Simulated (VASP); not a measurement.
# The defect Pt_Cd in Na2CdCl4 (Pbam), part 2 of 5

How easily does the defect Pt_Cd form in Na2CdCl4 (Pbam)? The host is relaxed first, then a supercell is run with and without the defect. The start is a computed cell from the Materials Project.

VASP 6.6.1, plane waves and PAW; the level of theory is named at each step.

So far. Step 2 (The host at zero pressure): The run ended after 7 ionic steps, 0.025 eV below its first step, once forces and stress met EDIFFG = -0.03. The relaxed cell has a, b, c = 6.937, 11.838, 3.899 Å (conventional setting).

## 3. The host's dielectric tensor, for the charge correction

Level of this step: PBEsol; plane waves and PAW (Na, Cd, Cl) (VASP).

Charged cells interact with their images through the host's screening, so the correction needs its dielectric constant.

INCAR

```
SYSTEM = Na2CdCl4
PREC = Accurate
ENCUT = 300
EDIFF = 1E-08
NELM = 120
ISMEAR = 0
SIGMA = 0.05
LREAL = .FALSE.
ALGO = Normal
GGA = PS
NBANDS = 56
LWAVE = .FALSE.
LCHARG = .FALSE.
KPAR = 4
LEPSILON = .TRUE.
IBRION = 8
NSW = 1
```

POSCAR

```
Na2CdCl4
1.0
    6.9373495641      0.0000000000      0.0000000000
    0.0000000000     11.8375573621      0.0000000000
    0.0000000000      0.0000000000      3.8993147329
Na Cd Cl
4 2 8
Direct
    0.0882721413      0.6833758371      0.5000000000
    0.9117278587      0.3166241629      0.5000000000
    0.4117278587      0.1833758371      0.5000000000
    0.5882721413      0.8166241629      0.5000000000
    0.5000000000      0.5000000000      0.0000000000
    0.0000000000      0.0000000000      0.0000000000
    0.7482696536      0.5438426545      0.5000000000
    0.2517303464      0.4561573455      0.5000000000
    0.1261284663      0.2046266138      0.0000000000
    0.8738715337      0.7953733862      0.0000000000
    0.6261284663      0.2953733862      0.0000000000
    0.3738715337      0.7046266138      0.0000000000
    0.2482696536      0.9561573455      0.5000000000
    0.7517303464      0.0438426545      0.5000000000
```

KPOINTS

```
Automatic mesh
0
Gamma
4 2 6
0 0 0
```

The projector-augmented-wave data sets are Na, Cd and Cl (PBE family, release 64).

The run is started by

```console
mpirun -np 4 vasp_std
```

Log:

```text
[banner, memory and clock lines left out]
running    4 mpi-ranks, on    1 nodes
[...]
[... a notice as in an earlier step ...]

 LDA part: xc-table for (Slater+PW92), standard interpolation
 POSCAR, INCAR and KPOINTS ok, starting setup
[...]
entering main loop
       N       E                     dE             d eps       ncg     rms          rms(c)
DAV:   1     0.481757078565E+03    0.48176E+03   -0.26937E+04  2712   0.831E+02
DAV:   2    -0.925000492204E+00   -0.48268E+03   -0.46755E+03  3352   0.234E+02
DAV:   3    -0.457619427037E+02   -0.44837E+02   -0.44523E+02  3128   0.747E+01
DAV:   4    -0.471025424664E+02   -0.13406E+01   -0.13374E+01  3304   0.147E+01
[...]
DAV:  19    -0.450348126893E+02    0.11339E-07   -0.11149E-08  2248   0.576E-04    0.887E-04
DAV:  20    -0.450348126514E+02    0.37906E-07   -0.63576E-08  2776   0.945E-04    0.776E-04
DAV:  21    -0.450348126528E+02   -0.13606E-08   -0.55473E-09  1920   0.335E-04
   1 F= -.45034813E+02 E0= -.45034813E+02  d E =-.335709E-15
 Linear response reoptimize wavefunctions to high precision
DAV:   1    -0.450348126514E+02    0.13524E-08   -0.35109E-09  1824   0.250E-04
DAV:   2    -0.450348126515E+02   -0.62755E-10   -0.96983E-10  1752   0.131E-04
 Linear response G [H, r] |phi>, progress :
  Direction:   1
       N       E                     dE             d eps       ncg     rms
RMM:   1    -0.346015783458E+03   -0.34602E+03    0.94603E+01  5742   0.901E+01
RMM:   2    -0.326482293889E+03    0.19533E+02   -0.26470E+01  4610   0.210E+01
RMM:   3    -0.326934481127E+03   -0.45219E+00   -0.10203E+00  4666   0.448E+00
RMM:   4    -0.326968255693E+03   -0.33775E-01   -0.48142E-02  4774   0.851E-01
[...]
RMM:  11    -0.326969561547E+03   -0.64931E-04   -0.25695E-04  4416   0.284E-03
RMM:  12    -0.326969542061E+03    0.19486E-04   -0.75464E-05  4231   0.279E-03
RMM:  13    -0.326969555042E+03   -0.12981E-04   -0.28568E-04  4123   0.277E-03
 Linear response G [H, r] |phi>, progress :
  Direction:   2
       N       E                     dE             d eps       ncg     rms
RMM:   1    -0.347085296981E+03   -0.34709E+03    0.11062E+02  5748   0.908E+01
RMM:   2    -0.326141875952E+03    0.20943E+02   -0.28683E+01  4646   0.214E+01
RMM:   3    -0.326612637962E+03   -0.47076E+00   -0.10816E+00  4728   0.451E+00
RMM:   4    -0.326649159512E+03   -0.36522E-01   -0.51860E-02  4806   0.840E-01
[...]
RMM:  11    -0.326650031517E+03   -0.98385E-05    0.13056E-03  4519   0.298E-03
RMM:  12    -0.326649987657E+03    0.43860E-04    0.17172E-03  4317   0.292E-03
RMM:  13    -0.326650007959E+03   -0.20301E-04    0.14166E-03  4204   0.290E-03
 Linear response G [H, r] |phi>, progress :
  Direction:   3
       N       E                     dE             d eps       ncg     rms
[...]
dielectric tensor                  component  2 :    -0.000     3.030     0.000
 Linear response to external field, progress :
  Direction:   3
       N       E                     dE             d eps       ncg     rms          rms(c)
RMM:   1    -0.201795838310E+01   -0.20180E+01   -0.64414E+00  4874   0.401E+00
RMM:   2    -0.209942402299E+01   -0.81466E-01   -0.62023E-02  4486   0.797E-01    0.308E+00
RMM:   3    -0.188766227329E+01    0.21176E+00   -0.39110E-01  4525   0.149E+00    0.147E+00
RMM:   4    -0.190861676018E+01   -0.20954E-01   -0.19695E-01  4689   0.111E+00    0.483E-01
[...]
RMM:  13    -0.196061653354E+01   -0.10151E-05   -0.10616E-07  4133   0.193E-04    0.238E-05
RMM:  14    -0.196061677626E+01   -0.24273E-06   -0.15177E-07  3177   0.150E-04    0.146E-05
RMM:  15    -0.196061688928E+01   -0.11302E-06   -0.96761E-08  3658   0.156E-04    0.360E-06
 change of polarisation eV/A/(eV/A) component  3 :    -0.010     0.000     3.675
 dielectric tensor                  component  3 :    -0.006     0.000     3.077
 Linear response DOF=          12
 Linear response progress:
  Degree of freedom:   1/ 12
       N       E                     dE             d eps       ncg     rms          rms(c)
RMM:   1    -0.120967845929E-02   -0.12097E-02   -0.81115E-03  3334   0.374E-01
RMM:   2    -0.908690279847E-03    0.30099E-03   -0.27006E-04  4633   0.535E-02    0.245E-02
RMM:   3    -0.895004703685E-03    0.13686E-04   -0.24860E-05  4826   0.134E-02    0.142E-02
RMM:   4    -0.890427096943E-03    0.45776E-05   -0.23047E-05  4773   0.123E-02    0.472E-03
[...]
RMM:   8    -0.889062027531E-03    0.96483E-07   -0.12437E-07  4797   0.559E-04    0.114E-04
RMM:   9    -0.889043915701E-03    0.18112E-07   -0.18390E-08  4899   0.189E-04    0.671E-05
RMM:  10    -0.889047556264E-03   -0.36406E-08    0.57971E-08  4846   0.542E-05    0.183E-05
 first order change of Fermi-energy  -0.70276E-01
 force on displaced ion       1 direction 1 :  -2.128   0.348   0.000
 Born effective charge ion    1 direction 1 :   1.239  -0.152   0.000
 Linear response progress:
  Degree of freedom:   2/ 12
       N       E                     dE             d eps       ncg     rms          rms(c)
RMM:   1    -0.998893512846E-03   -0.99889E-03   -0.54569E-03  3378   0.308E-01
RMM:   2    -0.838415630443E-03    0.16048E-03   -0.20005E-04  4481   0.450E-02    0.243E-02
RMM:   3    -0.812869380798E-03    0.25546E-04   -0.34616E-05  4859   0.132E-02    0.142E-02
RMM:   4    -0.797030102649E-03    0.15839E-04   -0.35748E-05  4918   0.127E-02    0.650E-03
[...]
RMM:  10    -0.789846203741E-03   -0.73486E-07    0.10785E-07  4740   0.124E-04    0.474E-05
RMM:  11    -0.789868831709E-03   -0.22628E-07   -0.35486E-08  4879   0.591E-05    0.179E-05
RMM:  12    -0.789868005030E-03    0.82668E-09    0.18090E-08  4822   0.239E-05    0.109E-05
 first order change of Fermi-energy   0.76855E-01
 force on displaced ion       1 direction 2 :   0.349  -1.232   0.000
 Born effective charge ion    1 direction 2 :  -0.046   1.156   0.000
 Linear response progress:
  Degree of freedom:   3/ 12
       N       E                     dE             d eps       ncg     rms          rms(c)
RMM:   1    -0.737082338329E-03   -0.73708E-03   -0.79374E-03  3216   0.331E-01
RMM:   2    -0.721648755842E-03    0.15434E-04   -0.98126E-05  5137   0.322E-02    0.193E-02
RMM:   3    -0.714113345402E-03    0.75354E-05   -0.12244E-05  5378   0.958E-03    0.104E-02
```

It took 46 min on 4 MPI ranks of AMD EPYC 7R43, shared host.

The run was stopped at its time limit, and its numbers are not used.

## 4. The perfect supercell

System of this step: Na2CdCl4 (Pbam). The cell holds 42 atoms: 12 Na, 6 Cd and 24 Cl. Its edges and angles: a = 6.937 Å, b = 11.838 Å, c = 11.698 Å, α = 90.0°, β = 90.0°, γ = 90.0°. It derives from Na2CdCl4 (Na2CdCl4 (Pbam)).

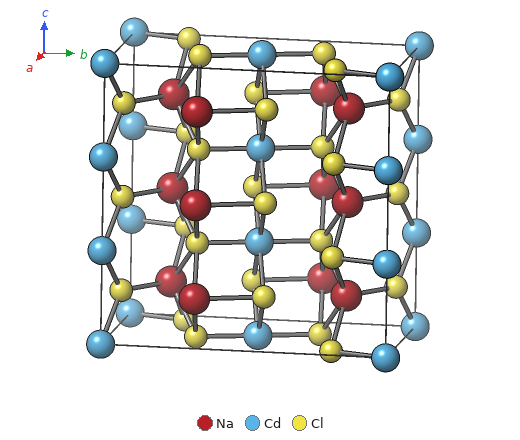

The cell of this step (sodium red, cadmium blue, chlorine yellow). Some periodic images of atoms are drawn too.

The same cell, mesh and cutoff without the defect give the energy to subtract and, in a gapped host, the band edges to count from, so that most errors cancel.

INCAR

```
SYSTEM = Na2CdCl4
PREC = Normal
ENCUT = 300
EDIFF = 1E-05
NELM = 120
ISMEAR = 0
SIGMA = 0.05
LREAL = Auto
ALGO = Fast
GGA = PS
LORBIT = 11
LWAVE = .FALSE.
LCHARG = .FALSE.
NCORE = 4
```

POSCAR

```
Na2CdCl4
1.0
    6.9373495641      0.0000000000      0.0000000000
    0.0000000000     11.8375573621      0.0000000000
    0.0000000000      0.0000000000     11.6979441987
Na Cd Cl
12 6 24
Direct
    0.0882721413      0.6833758371      0.1666666667
    0.0882721413      0.6833758371      0.5000000000
    0.0882721413      0.6833758371      0.8333333333
    0.9117278587      0.3166241629      0.1666666667
    0.9117278587      0.3166241629      0.5000000000
    0.9117278587      0.3166241629      0.8333333333
    0.4117278587      0.1833758371      0.1666666667
    0.4117278587      0.1833758371      0.5000000000
    0.4117278587      0.1833758371      0.8333333333
    0.5882721413      0.8166241629      0.1666666667
    0.5882721413      0.8166241629      0.5000000000
    0.5882721413      0.8166241629      0.8333333333
    0.5000000000      0.5000000000      0.0000000000
    0.5000000000      0.5000000000      0.3333333333
    0.5000000000      0.5000000000      0.6666666667
    0.0000000000      0.0000000000      0.0000000000
    0.0000000000      0.0000000000      0.3333333333
    0.0000000000      0.0000000000      0.6666666667
    0.7482696536      0.5438426545      0.1666666667
    0.7482696536      0.5438426545      0.5000000000
    0.7482696536      0.5438426545      0.8333333333
    0.2517303464      0.4561573455      0.1666666667
    0.2517303464      0.4561573455      0.5000000000
    0.2517303464      0.4561573455      0.8333333333
    0.1261284663      0.2046266138      0.0000000000
    0.1261284663      0.2046266138      0.3333333333
    0.1261284663      0.2046266138      0.6666666667
    0.8738715337      0.7953733862      0.0000000000
    0.8738715337      0.7953733862      0.3333333333
    0.8738715337      0.7953733862      0.6666666667
    0.6261284663      0.2953733862      0.0000000000
    0.6261284663      0.2953733862      0.3333333333
    0.6261284663      0.2953733862      0.6666666667
    0.3738715337      0.7046266138      0.0000000000
    0.3738715337      0.7046266138      0.3333333333
    0.3738715337      0.7046266138      0.6666666667
    0.2482696536      0.9561573455      0.1666666667
    0.2482696536      0.9561573455      0.5000000000
    0.2482696536      0.9561573455      0.8333333333
    0.7517303464      0.0438426545      0.1666666667
    0.7517303464      0.0438426545      0.5000000000
    0.7517303464      0.0438426545      0.8333333333
```

KPOINTS

```
Automatic mesh
0
Gamma
2 1 1
0 0 0
```

The run is started by

```console
mpirun -np 4 vasp_std
```

Log:

```text
[banner, memory and clock lines left out]
running    4 mpi-ranks, on    1 nodes
 distrk:  each k-point on    4 cores,    1 groups
 distr:  one band on    4 cores,    1 groups

 POSCAR found type information on POSCAR NaCdCl
 POSCAR found :  3 types and      42 ions
 [... a notice as in an earlier step ...]

 LDA part: xc-table for (Slater+PW92), standard interpolation
 POSCAR, INCAR and KPOINTS ok, starting setup
 FFT: planning ... GRIDC
 FFT: planning ... GRID_SOFT
 FFT: planning ... GRID
 WAVECAR not read
 entering main loop
       N       E                     dE             d eps       ncg     rms          rms(c)
DAV:   1     0.155342897344E+04    0.15534E+04   -0.80984E+04   604   0.930E+02
DAV:   2     0.308484400394E+02   -0.15226E+04   -0.14847E+04   754   0.259E+02
DAV:   3    -0.134384915596E+03   -0.16523E+03   -0.16381E+03   696   0.877E+01
DAV:   4    -0.141066049226E+03   -0.66811E+01   -0.66621E+01   728   0.200E+01
DAV:   5    -0.141336734003E+03   -0.27068E+00   -0.27057E+00   704   0.399E+00    0.207E+01
RMM:   6    -0.135417884985E+03    0.59188E+01   -0.12312E+01   651   0.694E+00    0.178E+01
RMM:   7    -0.134952621182E+03    0.46526E+00   -0.71516E+00   676   0.438E+00    0.774E+00
RMM:   8    -0.134915712482E+03    0.36909E-01   -0.42360E-01   691   0.183E+00    0.255E+00
RMM:   9    -0.134934527677E+03   -0.18815E-01   -0.17233E-01   720   0.105E+00    0.594E-01
RMM:  10    -0.134938395957E+03   -0.38683E-02   -0.47813E-02   895   0.480E-01    0.406E-01
RMM:  11    -0.134938826421E+03   -0.43046E-03   -0.24277E-03   721   0.131E-01    0.409E-01
RMM:  12    -0.134941645064E+03   -0.28186E-02   -0.86294E-03   693   0.196E-01    0.215E-01
RMM:  13    -0.134941464536E+03    0.18053E-03   -0.12962E-03   691   0.948E-02    0.178E-01
RMM:  14    -0.134941371001E+03    0.93535E-04   -0.19631E-04   697   0.294E-02    0.144E-01
RMM:  15    -0.134941365855E+03    0.51460E-05   -0.24614E-04   686   0.339E-02    0.128E-01
RMM:  16    -0.134941301655E+03    0.64200E-04   -0.84130E-04   826   0.454E-02    0.464E-02
RMM:  17    -0.134941313170E+03   -0.11515E-04   -0.41132E-05   533   0.151E-02    0.504E-02
RMM:  18    -0.134941310949E+03    0.22207E-05   -0.87116E-06   430   0.788E-03
   1 F= -.13494131E+03 E0= -.13494131E+03  d E =-.125940E-12
```

It took 1.7 min on 4 MPI ranks; peak memory 0.53 GiB; 6.6 min of CPU time.

From OUTCAR (step 4):

```text
  LATTYP: Found a simple orthorhombic cell.
 ALAT       =     6.9373495641
 B/A-ratio  =     1.6862267197
 C/A-ratio  =     1.7063515760

 Found      2 irreducible k-points:

   k-points           NKPTS =      2   k-points in BZ     NKDIM =      2   number of bands    NBANDS=    151

   dimension x,y,z NGX =    30 NGY =   50 NGZ =   50
   dimension x,y,z NGXF=    60 NGYF=  100 NGZF=  100

   ENCUT  =  300.0 eV  22.05 Ry    4.70 a.u.   9.80 16.72 16.52*2*pi/ulx,y,z

   NELECT =     252.0000    total number of electrons

 E-fermi :   0.2314

 k-point     1 :       0.0000    0.0000    0.0000
  band No.  band energies     occupation
    ...
    122      -0.1409      2.00000
    123      -0.1300      2.00000
    124      -0.1299      2.00000
    125      -0.0981      2.00000
    126      -0.0209      2.00000
    127       3.6490      0.00000
    128       4.7693      0.00000
    129       4.7974      0.00000
    130       4.7974      0.00000
    131       5.0797      0.00000
    ...

 k-point     2 :       0.5000    0.0000    0.0000
  band No.  band energies     occupation
    ...
    122      -0.1365      2.00000
    123      -0.1365      2.00000
    124      -0.1365      2.00000
    125      -0.0445      2.00000
    126      -0.0445      2.00000
    127       4.6077      0.00000
    128       4.6077      0.00000
    129       5.1460      0.00000
    130       5.1460      0.00000
    131       5.1460      0.00000
    ...

  Total       -0.5270624     -1.1016058      0.7002223     -0.0000000      0.0000000      0.0000000
  in kB       -0.8790374     -1.8372641      1.1678345     -0.0000000      0.0000000      0.0000000
  external PRESSURE =      -0.5161557 kB  Pullay stress =       0.0000000 kB

  energy-cutoff  :      300.00
  volume of cell :      960.65
      direct lattice vectors                 reciprocal lattice vectors
     6.937349564  0.000000000  0.000000000     0.144147270  0.000000000  0.000000000
     0.000000000 11.837557362  0.000000000     0.000000000  0.084476887  0.000000000
     0.000000000  0.000000000 11.697944199     0.000000000  0.000000000  0.085485106

 POSITION                                       TOTAL-FORCE (eV/Angst)
 -----------------------------------------------------------------------------------
      0.61237      8.08950      1.94966         0.009093     -0.006669     -0.000000
      0.61237      8.08950      5.84897         0.009093     -0.006669     -0.000000
      0.61237      8.08950      9.74829         0.009093     -0.006669     -0.000000
      6.32497      3.74806      1.94966        -0.009093      0.006669     -0.000000
      6.32497      3.74806      5.84897        -0.009093      0.006669     -0.000000
      6.32497      3.74806      9.74829        -0.009093      0.006669     -0.000000
      2.85630      2.17072      1.94966        -0.009093     -0.006669     -0.000000
      2.85630      2.17072      5.84897        -0.009093     -0.006669     -0.000000
      2.85630      2.17072      9.74829        -0.009093     -0.006669     -0.000000
      4.08105      9.66684      1.94966         0.009093      0.006669     -0.000000
      4.08105      9.66684      5.84897         0.009093      0.006669     -0.000000
      4.08105      9.66684      9.74829         0.009093      0.006669     -0.000000
      3.46867      5.91878      0.00000         0.000000     -0.000000     -0.000000
      3.46867      5.91878      3.89931         0.000000     -0.000000     -0.000000
      3.46867      5.91878      7.79863         0.000000     -0.000000      0.000000
      0.00000      0.00000      0.00000         0.000000     -0.000000     -0.000000
      0.00000      0.00000      3.89931         0.000000     -0.000000     -0.000000
      0.00000      0.00000      7.79863         0.000000     -0.000000      0.000000
      5.19101      6.43777      1.94966         0.013999      0.011541     -0.000000
      5.19101      6.43777      5.84897         0.013999      0.011541      0.000000
      5.19101      6.43777      9.74829         0.013999      0.011541     -0.000000
      1.74634      5.39979      1.94966        -0.013999     -0.011541      0.000000
      1.74634      5.39979      5.84897        -0.013999     -0.011541     -0.000000
      1.74634      5.39979      9.74829        -0.013999     -0.011541     -0.000000
      0.87500      2.42228      0.00000         0.001535      0.011651     -0.000000
      0.87500      2.42228      3.89931         0.001535      0.011651     -0.000000
      0.87500      2.42228      7.79863         0.001535      0.011651     -0.000000
      6.06235      9.41528      0.00000        -0.001535     -0.011651     -0.000000
      6.06235      9.41528      3.89931        -0.001535     -0.011651     -0.000000
      6.06235      9.41528      7.79863        -0.001535     -0.011651      0.000000
      4.34367      3.49650      0.00000         0.001535     -0.011651      0.000000
      4.34367      3.49650      3.89931         0.001535     -0.011651     -0.000000
      4.34367      3.49650      7.79863         0.001535     -0.011651     -0.000000
      2.59368      8.34106      0.00000        -0.001535      0.011651     -0.000000
      2.59368      8.34106      3.89931        -0.001535      0.011651     -0.000000
      2.59368      8.34106      7.79863        -0.001535      0.011651     -0.000000
      1.72233     11.31857      1.94966         0.013999     -0.011541     -0.000000
      1.72233     11.31857      5.84897         0.013999     -0.011541      0.000000
[...]
-----------------------------------------------------------------------------------
    total drift:                                0.000000      0.000000     -0.000000

  FREE ENERGIE OF THE ION-ELECTRON SYSTEM (eV)
  ---------------------------------------------------
  free  energy   TOTEN  =      -134.9413109488 eV

  energy  without entropy=     -134.9413109488  energy(sigma->0) =     -134.94131095

 total charge
# of ion       s       p       d       tot
------------------------------------------
    1        0.040   0.032   0.000   0.072
    2        0.040   0.032   0.000   0.072
    3        0.040   0.032   0.000   0.072
    4        0.040   0.032   0.000   0.072
    5        0.040   0.032   0.000   0.072
    6        0.040   0.032   0.000   0.072
    7        0.040   0.032   0.000   0.072
    8        0.040   0.032   0.000   0.072
    9        0.040   0.032   0.000   0.072
   10        0.040   0.032   0.000   0.072
   11        0.040   0.032   0.000   0.072
   12        0.040   0.032   0.000   0.072
   13        0.335   0.252   9.590  10.178
   14        0.335   0.252   9.590  10.178
   15        0.335   0.252   9.590  10.178
   16        0.335   0.252   9.590  10.178
   17        0.335   0.252   9.590  10.178
   18        0.335   0.252   9.590  10.178
   19        1.586   3.519   0.000   5.105
   20        1.586   3.519   0.000   5.105
   21        1.586   3.519   0.000   5.105
   22        1.586   3.519   0.000   5.105
   23        1.586   3.519   0.000   5.105
   24        1.586   3.519   0.000   5.105
   25        1.582   3.546   0.000   5.129
   26        1.582   3.546   0.000   5.129
   27        1.582   3.546   0.000   5.129
   28        1.582   3.546   0.000   5.129
   29        1.582   3.546   0.000   5.129
   30        1.582   3.546   0.000   5.129
   31        1.582   3.546   0.000   5.129
   32        1.582   3.546   0.000   5.129
   33        1.582   3.546   0.000   5.129
   34        1.582   3.546   0.000   5.129
   35        1.582   3.546   0.000   5.129
   36        1.582   3.546   0.000   5.129
   37        1.586   3.519   0.000   5.105
[...]
--------------------------------------------------
tot         40.508  86.678  57.543 184.729

[... 2 parts as in an earlier step ...]

[... 3 further parts left out ...]
```

This step gave:

```
electronic steps    : 18
electrons           : 252
free energy (TOTEN) : -134.9413 eV
Fermi energy        : 0.2314 eV
gap on the k-mesh   : 3.670 eV
```

No direct gap is given, since this cell folds other wave vectors onto the zone centre.

The perfect cell has a gap of 3.67 eV on this mesh, with its valence-band top at -0.021 eV, and only the neutral defect is run.

[end of part 2 of 5]

[Lines on the potential files, build, host, timing and source positions are cut from VASP's logs without a mark.]

[Logs are printed without paths, hosts, clocks, repeated set-up lines and the standing remarks that a program may print on its own settings, such as how far it seeks lower states.]

[Hosts, paths, dates, database ids (printed as entryN), source tags and the programs' standing remarks are cut or masked in the printed files.]

[Runs that stopped without an error message from VASP are left out.]

[In band tables of VASP the shares of atoms and orbitals are scaled to a sum of 1 inside the atoms' spheres.]
